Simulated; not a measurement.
# Molecular dynamics, with input and output: InH3SO2 (part 1 of 2)

InH3SO2, SMILES [OH][In]([OH])[SH], computed with UKS revPBE/def2-SVP.

The geometry comes from this level: PBE0-D4/def2-TZVP. Figures and captions count atoms from 1; the log counts them from 0 in places.

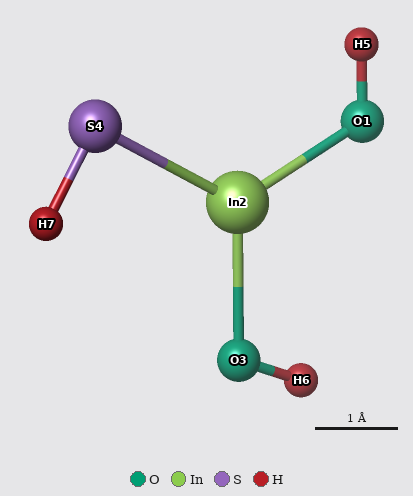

Fig. 1: The input geometry (ball-and-stick view, seen at a tilt; atoms are numbered from 1 in the order of the input). Sticks mark near contacts. Bond lengths as drawn: H–O 0.96 Å, H–S 1.34 Å, In–O 1.97 to 1.98 Å and In–S 2.36 Å.

**Input**
```yaml
crystal:
  periodic: [false, false, false]
  atoms:
    - {symbol: O, position_ang: [-0.032630, 1.843390, -0.885249]}
    - {symbol: In, position_ang: [0.027667, 0.076774, 0.001379]}
    - {symbol: O, position_ang: [-1.099394, -1.293333, -0.861630]}
    - {symbol: S, position_ang: [1.294084, -0.460546, 1.921034]}
    - {symbol: H, position_ang: [0.517899, 2.506700, -0.462646]}
    - {symbol: H, position_ang: [-1.558967, -0.942734, -1.629518]}
    - {symbol: H, position_ang: [0.851322, -1.730241, 1.916620]}
basis:
  gaussian: {orbitals: def2-SVP}
magnetization: {spin_polarized: true, initial_magnetization: 0}
hamiltonian: {xc: {name: revPBE}}
md: {timestep: 0.5 fs, n_steps: 30, ensemble: nvt_langevin, temperature: 700, initial_velocities: maxwell_boltzmann, friction: 0.01, seed: 220}
```

Run on 4 threads of Arm Neoverse V2, 23 GiB of memory available, shared host.

Launched with:
```bash
dft run in.yaml --threads 4 --pin off --events-out ev --progress --plain --max-ram 10444MiB
```

**The program's output**
```
Functional definition: revPBE
  name "revPBE"
  cite "Zhang & Yang, Phys. Rev. Lett. 80, 890 (1998) doi:10.1103/PhysRevLett.80.890"
  cite "Perdew, Burke & Ernzerhof, Phys. Rev. Lett. 77, 3865 (1996) doi:10.1103/PhysRevLett.77.3865"
  parameter kappa = 1.245
  parameter beta = 0.06672455060314922
  exchange = pbe_x(kappa = kappa, mu = beta*pi^2/3)
  correlation = pbe_c(beta = beta)
981 factors; their error is unknown
mean field evaluation 1: about -20131.3579 eV, gradient 6.0e1 eV
mean field evaluation 2: about -19940.6305 eV, gradient 1.7e2 eV
mean field evaluation 4: about -20143.1882 eV, gradient 1.6e1 eV
mean field evaluation 8: about -20144.8960 eV, gradient 2.2e-1 eV
mean field evaluation 16: about -20144.8640 eV, gradient 7.3e-4 eV
mean field -20144.86404295 eV, -740.3100988991 hartree, gradient 6.7e-5 eV, S^2 0.000000; 0 other end points of the search recorded, 0 dependent functions left out
the calculation of the forces begins
reference -20144.86410127 eV, -740.3101010424 hartree; 28, 28 occupied and 59, 59 virtual orbitals, 981 factors
md step     0: t =     0.00 fs  T =   600.0 K  F+E_penalty+E_count = -20144.86404295 eV  E_kin = 0.542892 eV  (30 SCF iters)
these checks for a lower state are left out or cut short: starts, cluster_reference, orbital_swaps, neighbouring_geometries, increment
981 factors; their error is unknown
mean field -20144.86509849 eV, -740.3101376897 hartree, gradient 7.1e-6 eV, S^2 0.000000; 0 other end points of the search recorded, 0 dependent functions left out
the calculation of the forces begins
reference -20144.86515674 eV, -740.3101398303 hartree; 28, 28 occupied and 59, 59 virtual orbitals, 981 factors
md step     1: t =     0.50 fs  T =   601.9 K  F+E_penalty+E_count = -20144.86509849 eV  E_kin = 0.544588 eV  (30 SCF iters)
[... from here on the SCF iterations and repeated set-up lines of each step are left out, up to the last step ...]
md step     2: t =     1.00 fs  T =   686.6 K  F+E_penalty+E_count = -20144.85320147 eV  E_kin = 0.621214 eV  (30 SCF iters)
md step     3: t =     1.50 fs  T =   694.6 K  F+E_penalty+E_count = -20144.83578242 eV  E_kin = 0.628471 eV  (30 SCF iters)
md step     4: t =     2.00 fs  T =   688.5 K  F+E_penalty+E_count = -20144.82458198 eV  E_kin = 0.622990 eV  (30 SCF iters)
md step     5: t =     2.50 fs  T =   716.9 K  F+E_penalty+E_count = -20144.82331620 eV  E_kin = 0.648638 eV  (30 SCF iters)
md step     6: t =     3.00 fs  T =   692.6 K  F+E_penalty+E_count = -20144.82726874 eV  E_kin = 0.626694 eV  (31 SCF iters)
md step     7: t =     3.50 fs  T =   638.1 K  F+E_penalty+E_count = -20144.82984750 eV  E_kin = 0.577390 eV  (30 SCF iters)
md step     8: t =     4.00 fs  T =   632.4 K  F+E_penalty+E_count = -20144.83316414 eV  E_kin = 0.572219 eV  (31 SCF iters)
md step     9: t =     4.50 fs  T =   661.6 K  F+E_penalty+E_count = -20144.83524351 eV  E_kin = 0.598586 eV  (31 SCF iters)
md step    10: t =     5.00 fs  T =   668.5 K  F+E_penalty+E_count = -20144.83251013 eV  E_kin = 0.604845 eV  (30 SCF iters)
md step    11: t =     5.50 fs  T =   616.7 K  F+E_penalty+E_count = -20144.82828832 eV  E_kin = 0.557977 eV  (30 SCF iters)
md step    12: t =     6.00 fs  T =   593.3 K  F+E_penalty+E_count = -20144.82549309 eV  E_kin = 0.536786 eV  (30 SCF iters)
md step    13: t =     6.50 fs  T =   576.1 K  F+E_penalty+E_count = -20144.82303479 eV  E_kin = 0.521277 eV  (31 SCF iters)
md step    14: t =     7.00 fs  T =   599.9 K  F+E_penalty+E_count = -20144.81782339 eV  E_kin = 0.542844 eV  (31 SCF iters)
md step    15: t =     7.50 fs  T =   619.8 K  F+E_penalty+E_count = -20144.80771366 eV  E_kin = 0.560833 eV  (30 SCF iters)
md step    16: t =     8.00 fs  T =   599.2 K  F+E_penalty+E_count = -20144.79606158 eV  E_kin = 0.542208 eV  (31 SCF iters)
md step    17: t =     8.50 fs  T =   562.2 K  F+E_penalty+E_count = -20144.78851869 eV  E_kin = 0.508665 eV  (31 SCF iters)
md step    18: t =     9.00 fs  T =   580.8 K  F+E_penalty+E_count = -20144.78776490 eV  E_kin = 0.525555 eV  (31 SCF iters)
md step    19: t =     9.50 fs  T =   574.1 K  F+E_penalty+E_count = -20144.79012998 eV  E_kin = 0.519418 eV  (30 SCF iters)
md step    20: t =    10.00 fs  T =   556.6 K  F+E_penalty+E_count = -20144.79192108 eV  E_kin = 0.503667 eV  (31 SCF iters)
md step    21: t =    10.50 fs  T =   576.9 K  F+E_penalty+E_count = -20144.79149354 eV  E_kin = 0.521984 eV  (31 SCF iters)
md step    22: t =    11.00 fs  T =   548.5 K  F+E_penalty+E_count = -20144.78551144 eV  E_kin = 0.496317 eV  (32 SCF iters)
md step    23: t =    11.50 fs  T =   504.2 K  F+E_penalty+E_count = -20144.77457370 eV  E_kin = 0.456239 eV  (32 SCF iters)
md step    24: t =    12.00 fs  T =   445.1 K  F+E_penalty+E_count = -20144.76259738 eV  E_kin = 0.402779 eV  (32 SCF iters)
md step    25: t =    12.50 fs  T =   462.7 K  F+E_penalty+E_count = -20144.75444066 eV  E_kin = 0.418660 eV  (31 SCF iters)
md step    26: t =    13.00 fs  T =   452.1 K  F+E_penalty+E_count = -20144.74813906 eV  E_kin = 0.409081 eV  (32 SCF iters)
md step    27: t =    13.50 fs  T =   445.1 K  F+E_penalty+E_count = -20144.74274811 eV  E_kin = 0.402692 eV  (32 SCF iters)
md step    28: t =    14.00 fs  T =   454.5 K  F+E_penalty+E_count = -20144.74037650 eV  E_kin = 0.411258 eV  (32 SCF iters)
md step    29: t =    14.50 fs  T =   500.3 K  F+E_penalty+E_count = -20144.74107947 eV  E_kin = 0.452669 eV  (32 SCF iters)
these checks for a lower state are left out or cut short: starts, cluster_reference, orbital_swaps, neighbouring_geometries, increment
981 factors; their error is unknown
mean field -20144.74090395 eV, -740.3055736244 hartree, gradient 1.5e-5 eV, S^2 0.000000; 0 other end points of the search recorded, 0 dependent functions left out
the calculation of the forces begins
reference -20144.74096141 eV, -740.3055757360 hartree; 28, 28 occupied and 59, 59 virtual orbitals, 981 factors
981 factors; their error is unknown
mean field evaluation 256: about -20144.7480 eV, gradient 2.4e0 eV
mean field -20144.74090395 eV, -740.3055736244 hartree, gradient 1.5e-5 eV, S^2 0.000000; 1 other end points of the search recorded, 0 dependent functions left out
the calculation of the forces begins
reference -20144.74096141 eV, -740.3055757360 hartree; 28, 28 occupied and 59, 59 virtual orbitals, 981 factors
md step    30: t =    15.00 fs  T =   483.8 K  F+E_penalty+E_count = -20144.74090395 eV  E_kin = 0.437738 eV  (32 SCF iters)
```

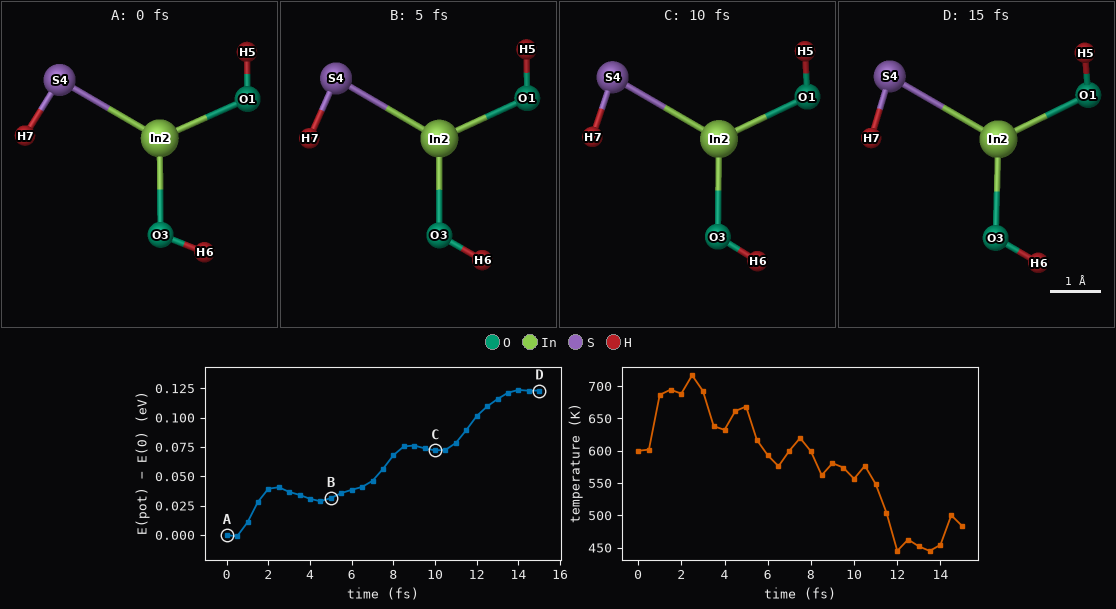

Fig. 2: Frames of the molecular dynamics (ball-and-stick, seen on its broad side) above the curves, on which the letters mark them. The trajectory kept here has 31 frames over 15 fs. The temperature starts at 600 K, ranges from 445 to 717 K and averages 523 K over the second half. The potential energy ends 0.123 eV above its first value. After an unweighted best fit of the last frame on the first, the root-mean-square displacement is 0.21 Å.

```
Total energy: -20144.74096141 eV, -740.3055757360 hartree
Atom 0 at     0.032384     1.967410    -0.917962 Å, force    -0.448683    -0.555989     0.019973 eV/Å
Atom 1 at     0.015641     0.104767    -0.039571 Å, force     0.417141     0.421623     0.484896 eV/Å
Atom 2 at    -1.139253    -1.330270    -0.862322 Å, force    -0.810783    -0.183351    -0.890546 eV/Å
Atom 3 at     1.364137    -0.491262     2.051419 Å, force    -0.897820    -0.398867    -1.332052 eV/Å
Atom 4 at     0.927856     2.304065    -0.775246 Å, force     0.504317     0.352733     0.101796 eV/Å
Atom 5 at    -1.687832    -1.090128    -1.672317 Å, force     0.887615     0.025118     1.101777 eV/Å
Atom 6 at     0.965892    -1.750418     1.607545 Å, force     0.348212     0.338733     0.514156 eV/Å
Dipole moment:     0.081424    -0.007428    -0.178774 e Å
```

**Trajectory as extended XYZ (Å, eV, eV/Å), 31 frames, from step=0 to step=30**
```
7
Properties=species:S:1:pos:R:3:forces:R:3 step=0 time_fs=0.0 energy=-20144.86404 temperature=600.0
O    -0.0326    1.8434   -0.8852   -0.5118   0.4057  -0.8607
In    0.0277    0.0768    0.0014    0.1936   0.0371   0.2390
O    -1.0994   -1.2933   -0.8616   -0.2282  -1.1123   0.2071
S     1.2941   -0.4605    1.9210    0.5891   0.2853   0.6480
H     0.5179    2.5067   -0.4626    0.4780   0.5274   0.3895
H    -1.5590   -0.9427   -1.6295   -0.3546   0.3385  -0.6236
H     0.8513   -1.7302    1.9166   -0.1661  -0.4817   0.0007
7
Properties=species:S:1:pos:R:3:forces:R:3 step=1 time_fs=0.5 energy=-20144.86510 temperature=601.9
O    -0.0316    1.8442   -0.8850   -0.0581   0.9787  -0.5288
In    0.0268    0.0771    0.0004    0.2278   0.0178   0.2878
O    -1.1014   -1.2930   -0.8617    0.0710  -1.3161   0.7037
S     1.2967   -0.4619    1.9255    0.4743   0.1449   0.5641
H     0.5430    2.5132   -0.4672    0.0173  -0.0394   0.0472
H    -1.5613   -0.9605   -1.6242   -0.6290   0.5555  -1.0896
H     0.8538   -1.7375    1.8997   -0.1033  -0.3413   0.0155
7
Properties=species:S:1:pos:R:3:forces:R:3 step=2 time_fs=1.0 energy=-20144.85320 temperature=686.6
O    -0.0303    1.8453   -0.8851    0.3816   1.4899  -0.2392
In    0.0258    0.0776   -0.0005    0.2613   0.0048   0.3319
O    -1.1033   -1.2926   -0.8618    0.2746  -1.4409   1.0470
S     1.2996   -0.4633    1.9300    0.3479  -0.0299   0.4742
H     0.5700    2.5184   -0.4721   -0.4281  -0.5474  -0.2495
H    -1.5636   -0.9778   -1.6232   -0.8085   0.6904  -1.4012
H     0.8564   -1.7462    1.8814   -0.0289  -0.1669   0.0368
7
Properties=species:S:1:pos:R:3:forces:R:3 step=3 time_fs=1.5 energy=-20144.83578 temperature=694.6
O    -0.0289    1.8467   -0.8854    0.7582   1.8868  -0.0192
In    0.0248    0.0782   -0.0014    0.2930  -0.0069   0.3729
O    -1.1050   -1.2926   -0.8619    0.3658  -1.4792   1.2045
S     1.3025   -0.4646    1.9350    0.2189  -0.2080   0.3746
H     0.5971    2.5215   -0.4779   -0.8090  -0.9442  -0.4730
H    -1.5674   -0.9943   -1.6253   -0.8735   0.7399  -1.5246
H     0.8592   -1.7548    1.8626    0.0465   0.0116   0.0647
7
Properties=species:S:1:pos:R:3:forces:R:3 step=4 time_fs=2.0 energy=-20144.82458 temperature=688.5
O    -0.0273    1.8482   -0.8856    1.0220   2.1336   0.1100
In    0.0238    0.0787   -0.0025    0.3241  -0.0144   0.4120
O    -1.1064   -1.2931   -0.8618    0.2979  -1.4206   1.1037
S     1.3054   -0.4660    1.9403    0.1077  -0.3343   0.2704
H     0.6209    2.5220   -0.4855   -1.0759  -1.1932  -0.6031
H    -1.5729   -1.0097   -1.6316   -0.7797   0.6904  -1.3892
H     0.8632   -1.7615    1.8430    0.1040   0.1385   0.0963
7
Properties=species:S:1:pos:R:3:forces:R:3 step=5 time_fs=2.5 energy=-20144.82332 temperature=716.9
O    -0.0255    1.8503   -0.8859    1.1763   2.2395   0.1667
In    0.0229    0.0793   -0.0036    0.3513  -0.0075   0.4395
O    -1.1074   -1.2940   -0.8617    0.0902  -1.2922   0.7772
S     1.3082   -0.4675    1.9456    0.0097  -0.4282   0.1655
H     0.6417    2.5198   -0.4954   -1.2320  -1.3124  -0.6539
H    -1.5794   -1.0246   -1.6424   -0.5460   0.5698  -1.0272
H     0.8680   -1.7664    1.8214    0.1505   0.2310   0.1320
7
Properties=species:S:1:pos:R:3:forces:R:3 step=6 time_fs=3.0 energy=-20144.82727 temperature=692.6
O    -0.0234    1.8531   -0.8863    1.2466   2.2318   0.1777
In    0.0221    0.0798   -0.0046    0.3741   0.0142   0.4550
O    -1.1084   -1.2946   -0.8619   -0.2062  -1.1362   0.3053
S     1.3109   -0.4689    1.9506   -0.0767  -0.5001   0.0635
H     0.6610    2.5140   -0.5069   -1.3014  -1.3288  -0.6506
H    -1.5867   -1.0378   -1.6564   -0.2257   0.4191  -0.5207
H     0.8731   -1.7700    1.7990    0.1892   0.3000   0.1699
7
Properties=species:S:1:pos:R:3:forces:R:3 step=7 time_fs=3.5 energy=-20144.82985 temperature=638.1
O    -0.0212    1.8562   -0.8869    1.2537   2.1511   0.1606
In    0.0215    0.0805   -0.0058    0.3936   0.0394   0.4659
O    -1.1093   -1.2950   -0.8622   -0.4946  -1.0024  -0.1579
S     1.3136   -0.4703    1.9554   -0.1466  -0.5340  -0.0319
H     0.6782    2.5057   -0.5183   -1.3049  -1.2756  -0.6153
H    -1.5939   -1.0496   -1.6704    0.0843   0.2898  -0.0255
H     0.8788   -1.7714    1.7781    0.2145   0.3317   0.2040
7
Properties=species:S:1:pos:R:3:forces:R:3 step=8 time_fs=4.0 energy=-20144.83316 temperature=632.4
O    -0.0192    1.8594   -0.8876    1.1582   1.9801   0.0974
In    0.0210    0.0812   -0.0071    0.4123   0.0623   0.4790
O    -1.1099   -1.2954   -0.8625   -0.7592  -0.8951  -0.5857
S     1.3164   -0.4716    1.9602   -0.1957  -0.5101  -0.1184
H     0.6911    2.4951   -0.5305   -1.2041  -1.1303  -0.5331
H    -1.6013   -1.0603   -1.6835    0.3683   0.1861   0.4313
H     0.8855   -1.7700    1.7592    0.2202   0.3071   0.2294
7
Properties=species:S:1:pos:R:3:forces:R:3 step=9 time_fs=4.5 energy=-20144.83524 temperature=661.6
O    -0.0173    1.8628   -0.8882    0.9435   1.7078  -0.0144
In    0.0205    0.0821   -0.0085    0.4317   0.0861   0.4945
O    -1.1104   -1.2959   -0.8627   -1.0128  -0.8042  -0.9960
S     1.3190   -0.4728    1.9654   -0.2310  -0.4459  -0.1970
H     0.7006    2.4822   -0.5445   -0.9824  -0.8867  -0.3997
H    -1.6091   -1.0695   -1.6960    0.6388   0.0976   0.8674
H     0.8929   -1.7670    1.7429    0.2123   0.2452   0.2452
```

Cost: the run behind this (7 atoms in its input) needed 34 s of wall time on 4 threads of Arm Neoverse V2. The machine was shared with other jobs. The program was a development build.
